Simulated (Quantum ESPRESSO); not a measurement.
**Run report: SiS$_{2}$, band-structure run (part 1 of 2)**

SiS$_{2}$ (P-3m1, 3 atoms in the cell), computed with Kohn-Sham DFT of a periodic cell, BP86 with D2, GBRV 1.5 PBEsol, no spin polarisation (Quantum ESPRESSO 7.5).

The structure was made by swapping elements on the sites of another compound; it need not be a known phase.

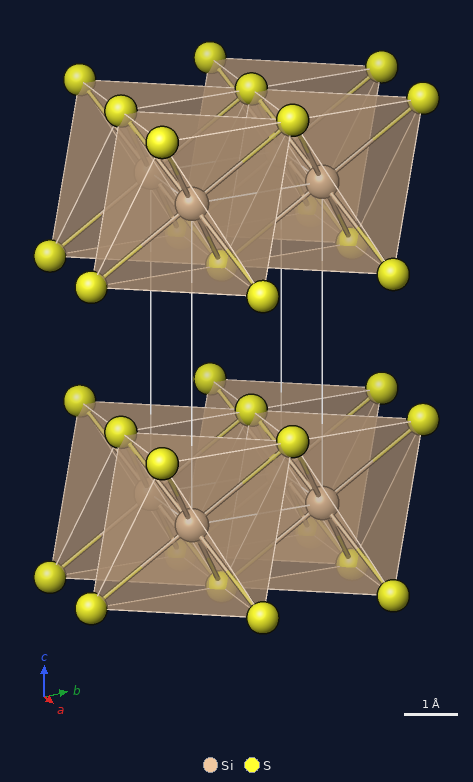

Figure 1. The input geometry (polyhedral view of the cell of the calculation, seen slightly off an axis; polyhedra are completed across the faces of the cell). An atom can appear more than once, as a periodic image.

Input file
```
&CONTROL
  calculation = 'scf'
  prefix = 'pwscf'
  outdir = './tmp'
  pseudo_dir = './pseudo'
  tprnfor = .true.
  tstress = .true.
  disk_io = 'low'
/
&SYSTEM
  ibrav = 0
  nat = 3
  ntyp = 2
  ecutwfc = 45
  ecutrho = 360
  nbnd = 14
  input_dft = 'bp'
  occupations = 'smearing'
  smearing = 'fd'
  degauss = 0.00734986
  vdw_corr = 'grimme-d2'
  london_s6 = 1.05
/
&ELECTRONS
  conv_thr = 6d-10
  electron_maxstep = 120
  mixing_beta = 0.5
/
ATOMIC_SPECIES
Si    28.0850 si_pbesol_v1.uspp.F.UPF
S     32.0600 s_pbesol_v1.4.uspp.F.UPF
CELL_PARAMETERS angstrom
   3.3854614900    0.0000000000    0.0000000000
  -1.6927307400    2.9318956500    0.0000000000
   0.0000000000    0.0000000000    6.1697547300
ATOMIC_POSITIONS angstrom
Si     0.0000000000    0.0000000000    0.0000000000
S     -0.0000000136    1.9545971098    1.5209211076
S      1.6927307636    0.9772985402    4.6488336224
K_POINTS automatic
9 9 5 0 0 0
```

File bands.in
```
&CONTROL
  calculation = 'bands'
  prefix = 'pwscf'
  outdir = './tmp'
  pseudo_dir = './pseudo'
  disk_io = 'low'
  verbosity = 'high'
/
&SYSTEM
  ibrav = 0
  nat = 3
  ntyp = 2
  ecutwfc = 45
  ecutrho = 360
  nbnd = 14
  input_dft = 'bp'
  occupations = 'smearing'
  smearing = 'fd'
  degauss = 0.00734986
  vdw_corr = 'grimme-d2'
  london_s6 = 1.05
/
&ELECTRONS
  conv_thr = 1d-08
  electron_maxstep = 120
  mixing_beta = 0.5
  diago_full_acc = .true.
/
ATOMIC_SPECIES
Si    28.0850 si_pbesol_v1.uspp.F.UPF
S     32.0600 s_pbesol_v1.4.uspp.F.UPF
CELL_PARAMETERS angstrom
   3.3854614900    0.0000000000    0.0000000000
  -1.6927307400    2.9318956500    0.0000000000
   0.0000000000    0.0000000000    6.1697547300
ATOMIC_POSITIONS angstrom
Si     0.0000000000    0.0000000000    0.0000000000
S     -0.0000000136    1.9545971098    1.5209211076
S      1.6927307636    0.9772985402    4.6488336224
K_POINTS crystal
60
 0.0000000000  0.0000000000  0.0000000000 1
 0.0625000000  0.0000000000  0.0000000000 1
 0.1250000000  0.0000000000  0.0000000000 1
 0.1875000000  0.0000000000  0.0000000000 1
 0.2500000000  0.0000000000  0.0000000000 1
 0.3125000000  0.0000000000  0.0000000000 1
 0.3750000000  0.0000000000  0.0000000000 1
 0.4375000000  0.0000000000  0.0000000000 1
 0.5000000000  0.0000000000  0.0000000000 1
 0.4583333333  0.0833333333  0.0000000000 1
 0.4166666667  0.1666666667  0.0000000000 1
 0.3750000000  0.2500000000  0.0000000000 1
 0.3333333333  0.3333333333  0.0000000000 1
 0.2962962963  0.2962962963  0.0000000000 1
 0.2592592593  0.2592592593  0.0000000000 1
 0.2222222222  0.2222222222  0.0000000000 1
 0.1851851852  0.1851851852  0.0000000000 1
 0.1481481481  0.1481481481  0.0000000000 1
 0.1111111111  0.1111111111  0.0000000000 1
 0.0740740741  0.0740740741  0.0000000000 1
 0.0370370370  0.0370370370  0.0000000000 1
 0.0000000000  0.0000000000  0.0000000000 1
 0.0000000000  0.0000000000  0.1666666667 1
 0.0000000000  0.0000000000  0.3333333333 1
 0.0000000000  0.0000000000  0.5000000000 1
 0.0555555556  0.0000000000  0.5000000000 1
 0.1111111111  0.0000000000  0.5000000000 1
 0.1666666667  0.0000000000  0.5000000000 1
 0.2222222222  0.0000000000  0.5000000000 1
 0.2777777778  0.0000000000  0.5000000000 1
 0.3333333333  0.0000000000  0.5000000000 1
 0.3888888889  0.0000000000  0.5000000000 1
 0.4444444444  0.0000000000  0.5000000000 1
 0.5000000000  0.0000000000  0.5000000000 1
 0.4666666667  0.0666666667  0.5000000000 1
 0.4333333333  0.1333333333  0.5000000000 1
 0.4000000000  0.2000000000  0.5000000000 1
 0.3666666667  0.2666666667  0.5000000000 1
 0.3333333333  0.3333333333  0.5000000000 1
 0.3030303030  0.3030303030  0.5000000000 1
 0.2727272727  0.2727272727  0.5000000000 1
 0.2424242424  0.2424242424  0.5000000000 1
 0.2121212121  0.2121212121  0.5000000000 1
 0.1818181818  0.1818181818  0.5000000000 1
 0.1515151515  0.1515151515  0.5000000000 1
 0.1212121212  0.1212121212  0.5000000000 1
 0.0909090909  0.0909090909  0.5000000000 1
 0.0606060606  0.0606060606  0.5000000000 1
 0.0303030303  0.0303030303  0.5000000000 1
 0.0000000000  0.0000000000  0.5000000000 1
 0.5000000000  0.0000000000  0.5000000000 1
 0.5000000000  0.0000000000  0.3750000000 1
 0.5000000000  0.0000000000  0.2500000000 1
 0.5000000000  0.0000000000  0.1250000000 1
 0.5000000000  0.0000000000  0.0000000000 1
 0.3333333333  0.3333333333  0.0000000000 1
 0.3333333333  0.3333333333  0.1250000000 1
 0.3333333333  0.3333333333  0.2500000000 1
 0.3333333333  0.3333333333  0.3750000000 1
 0.3333333333  0.3333333333  0.5000000000 1
```

Machine: 1 thread of Intel Xeon (Sapphire Rapids), 16 GiB of memory available, shared host.

Launched with:
```bash
OMP_NUM_THREADS=1 pw.x -in pw.in > pw.out
OMP_NUM_THREADS=1 pw.x -in bands.in > bands.out
```

The program's output
```
This program is part of the open-source Quantum ESPRESSO suite
     for quantum simulation of materials; please cite
         "P. Giannozzi et al., J. Phys.:Condens. Matter 21 395502 (2009);
         "P. Giannozzi et al., J. Phys.:Condens. Matter 29 465901 (2017);
         "P. Giannozzi et al., J. Chem. Phys. 152 154105 (2020);
          URL
     in publications or presentations arising from this work. More details at

     IMPORTANT: XC functional enforced from input :
     Exchange-correlation= BP
                           (   1   1   1   1   0   0   0)
     Any further DFT definition will be discarded
     Please, verify this is what you really want

     Message from routine setup:
     using ibrav=0 with symmetry is DISCOURAGED, use correct ibrav instead

     G-vector sticks info
     --------------------
     sticks:   dense  smooth     PW     G-vecs:    dense   smooth      PW
     Sum        1027     511    151                47657    16879    2829

     Using Slab Decomposition

     bravais-lattice index     =            0
     lattice parameter (alat)  =       6.3976  a.u.
     unit-cell volume          =     413.2672 (a.u.)^3
     number of atoms/cell      =            3
     number of atomic types    =            2
     number of electrons       =        16.00
     number of Kohn-Sham states=           14
     kinetic-energy cutoff     =      45.0000  Ry
     charge density cutoff     =     360.0000  Ry
     scf convergence threshold =      6.0E-10
     mixing beta               =       0.5000
     number of iterations used =            8  plain     mixing
     Exchange-correlation= BP
                           (   1   1   1   1   0   0   0)

     celldm(1)=   6.397595  celldm(2)=   0.000000  celldm(3)=   0.000000
     celldm(4)=   0.000000  celldm(5)=   0.000000  celldm(6)=   0.000000

     crystal axes: (cart. coord. in units of alat)
               a(1) = (   1.000000   0.000000   0.000000 )
               a(2) = (  -0.500000   0.866025   0.000000 )
               a(3) = (   0.000000   0.000000   1.822426 )

     reciprocal axes: (cart. coord. in units 2 pi/alat)
               b(1) = (  1.000000  0.577350 -0.000000 )
               b(2) = (  0.000000  1.154701  0.000000 )
               b(3) = (  0.000000 -0.000000  0.548719 )

     PseudoPot. # 1 for Si read from file:
     si_pbesol_v1.uspp.F.UPF
     Pseudo is Ultrasoft + core correction, Zval =  4.0
     Generated by new atomic code, or converted to UPF format
     Using radial grid of  899 points,  6 beta functions with:
                l(1) =   0
                l(2) =   0
                l(3) =   1
                l(4) =   1
                l(5) =   2
                l(6) =   2
     Q(r) pseudized with  8 coefficients,  rinner =    0.900   0.900   0.900
                                                       0.900   0.900

     PseudoPot. # 2 for S  read from file:
     s_pbesol_v1.4.uspp.F.UPF
     Pseudo is Ultrasoft + core correction, Zval =  6.0
     Generated by new atomic code, or converted to UPF format
     Using radial grid of  907 points,  6 beta functions with:
                l(1) =   0
                l(2) =   0
                l(3) =   1
                l(4) =   1
                l(5) =   2
                l(6) =   2
     Q(r) pseudized with  8 coefficients,  rinner =    1.300   1.300   1.300
                                                       1.300   1.300

     atomic species   valence    mass     pseudopotential
     Si                4.00    28.08500     Si( 1.00)
     S                 6.00    32.06000     S ( 1.00)

     12 Sym. Ops., with inversion, found

   Cartesian axes

     site n.     atom                  positions (alat units)
         1        Si     tau(   1) = (   0.0000000   0.0000000   0.0000000  )
         2        S      tau(   2) = (  -0.0000000   0.5773503   0.4492507  )
         3        S      tau(   3) = (   0.5000000   0.2886751   1.3731758  )

     -------------------------------------------------
     Parameters for Dispersion (Grimme-D2) Correction:
     -------------------------------------------------
       atom      VdW radius       C_6

        Si         3.243        320.200
        S          3.180        193.230

     number of k points=    50  Fermi-Dirac smearing, width (Ry)=  0.0073
                       cart. coord. in units 2pi/alat
        k(    1) = (   0.0000000   0.0000000   0.0000000), wk =   0.0049383
        k(    2) = (   0.0000000   0.0000000   0.1097438), wk =   0.0098765
        k(    3) = (   0.0000000   0.0000000   0.2194876), wk =   0.0098765
        k(    4) = (   0.0000000   0.1283001   0.0000000), wk =   0.0296296
        k(    5) = (   0.0000000   0.1283001   0.1097438), wk =   0.0296296
        k(    6) = (   0.0000000   0.1283001   0.2194876), wk =   0.0296296
        k(    7) = (   0.0000000   0.2566001   0.0000000), wk =   0.0296296
        k(    8) = (   0.0000000   0.2566001   0.1097438), wk =   0.0296296
        k(    9) = (   0.0000000   0.2566001   0.2194876), wk =   0.0296296
        k(   10) = (   0.0000000   0.3849002   0.0000000), wk =   0.0296296
        k(   11) = (   0.0000000   0.3849002   0.1097438), wk =   0.0296296
        k(   12) = (   0.0000000   0.3849002   0.2194876), wk =   0.0296296
        k(   13) = (   0.0000000   0.5132002   0.0000000), wk =   0.0296296
        k(   14) = (   0.0000000   0.5132002   0.1097438), wk =   0.0296296
        k(   15) = (   0.0000000   0.5132002   0.2194876), wk =   0.0296296
        k(   16) = (   0.1111111   0.1924501   0.0000000), wk =   0.0296296
        k(   17) = (   0.1111111   0.1924501   0.1097438), wk =   0.0592593
        k(   18) = (   0.1111111   0.1924501   0.2194876), wk =   0.0592593
        k(   19) = (   0.1111111   0.3207501   0.0000000), wk =   0.0592593
        k(   20) = (   0.1111111   0.3207501   0.1097438), wk =   0.0592593
        k(   21) = (   0.1111111   0.3207501   0.2194876), wk =   0.0592593
        k(   22) = (   0.1111111   0.4490502   0.0000000), wk =   0.0592593
        k(   23) = (   0.1111111   0.4490502   0.1097438), wk =   0.0592593
        k(   24) = (   0.1111111   0.4490502   0.2194876), wk =   0.0592593
        k(   25) = (   0.1111111   0.5773503   0.0000000), wk =   0.0296296
        k(   26) = (   0.1111111   0.5773503   0.1097438), wk =   0.0592593
        k(   27) = (   0.1111111   0.5773503   0.2194876), wk =   0.0592593
        k(   28) = (   0.2222222   0.3849002   0.0000000), wk =   0.0296296
        k(   29) = (   0.2222222   0.3849002   0.1097438), wk =   0.0592593
        k(   30) = (   0.2222222   0.3849002   0.2194876), wk =   0.0592593
        k(   31) = (   0.2222222   0.5132002   0.0000000), wk =   0.0592593
        k(   32) = (   0.2222222   0.5132002   0.1097438), wk =   0.0592593
        k(   33) = (   0.2222222   0.5132002   0.2194876), wk =   0.0592593
        k(   34) = (   0.3333333   0.5773503   0.0000000), wk =   0.0098765
        k(   35) = (   0.3333333   0.5773503   0.1097438), wk =   0.0197531
        k(   36) = (   0.3333333   0.5773503   0.2194876), wk =   0.0197531
        k(   37) = (   0.0000000   0.1283001  -0.1097438), wk =   0.0296296
        k(   38) = (   0.0000000   0.1283001  -0.2194876), wk =   0.0296296
        k(   39) = (   0.0000000   0.2566001  -0.1097438), wk =   0.0296296
        k(   40) = (   0.0000000   0.2566001  -0.2194876), wk =   0.0296296
        k(   41) = (   0.0000000   0.3849002  -0.1097438), wk =   0.0296296
        k(   42) = (   0.0000000   0.3849002  -0.2194876), wk =   0.0296296
        k(   43) = (   0.0000000   0.5132002  -0.1097438), wk =   0.0296296
        k(   44) = (   0.0000000   0.5132002  -0.2194876), wk =   0.0296296
        k(   45) = (  -0.1111111   0.3207502  -0.1097438), wk =   0.0592593
        k(   46) = (  -0.1111111   0.3207502  -0.2194876), wk =   0.0592593
        k(   47) = (  -0.1111111   0.4490502  -0.1097438), wk =   0.0592593
        k(   48) = (  -0.1111111   0.4490502  -0.2194876), wk =   0.0592593
        k(   49) = (  -0.2222222   0.5132002  -0.1097438), wk =   0.0592593
        k(   50) = (  -0.2222222   0.5132002  -0.2194876), wk =   0.0592593

     Dense  grid:    47657 G-vectors     FFT dimensions: (  40,  40,  72)

     Smooth grid:    16879 G-vectors     FFT dimensions: (  27,  27,  50)

     Initial potential from superposition of free atoms

     starting charge      15.9993, renormalised to      16.0000
     Starting wfcs are   12 randomized atomic wfcs +    2 random wfcs

     Self-consistent Calculation

     iteration #  1     ecut=    45.00 Ry     beta= 0.50
     Davidson diagonalization with overlap
     ethr =  1.00E-02,  avg # of iterations =  6.8

     Threshold (ethr) on eigenvalues was too large:
     Diagonalizing with lowered threshold

     Davidson diagonalization with overlap
     ethr =  4.67E-04,  avg # of iterations =  2.3

     total energy              =     -58.14998457 Ry
     estimated scf accuracy    <       0.07455861 Ry

     iteration #  2     ecut=    45.00 Ry     beta= 0.50
     Davidson diagonalization with overlap
     ethr =  4.66E-04,  avg # of iterations =  2.0

     total energy              =     -58.15891347 Ry
     estimated scf accuracy    <       0.02443492 Ry

     iteration #  3     ecut=    45.00 Ry     beta= 0.50
     Davidson diagonalization with overlap
     ethr =  1.53E-04,  avg # of iterations =  2.5

     total energy              =     -58.16441224 Ry
     estimated scf accuracy    <       0.00509205 Ry

     iteration #  4     ecut=    45.00 Ry     beta= 0.50
     Davidson diagonalization with overlap
     ethr =  3.18E-05,  avg # of iterations =  2.9

     total energy              =     -58.16506663 Ry
     estimated scf accuracy    <       0.00033068 Ry

     iteration #  5     ecut=    45.00 Ry     beta= 0.50
     Davidson diagonalization with overlap
     ethr =  2.07E-06,  avg # of iterations =  6.8

     total energy              =     -58.16513260 Ry
     estimated scf accuracy    <       0.00002063 Ry

     iteration #  6     ecut=    45.00 Ry     beta= 0.50
     Davidson diagonalization with overlap
     ethr =  1.29E-07,  avg # of iterations =  3.9

     total energy              =     -58.16514734 Ry
     estimated scf accuracy    <       0.00000147 Ry

     iteration #  7     ecut=    45.00 Ry     beta= 0.50
     Davidson diagonalization with overlap
     ethr =  9.19E-09,  avg # of iterations =  3.2

     total energy              =     -58.16514796 Ry
     estimated scf accuracy    <       0.00000005 Ry
```

The BP86+D2 band structure behind this (3 atoms in its input) took 48 s on one thread of Intel Xeon Platinum 8488C (Sapphire Rapids). The machine was shared with other jobs, which can slow a run.
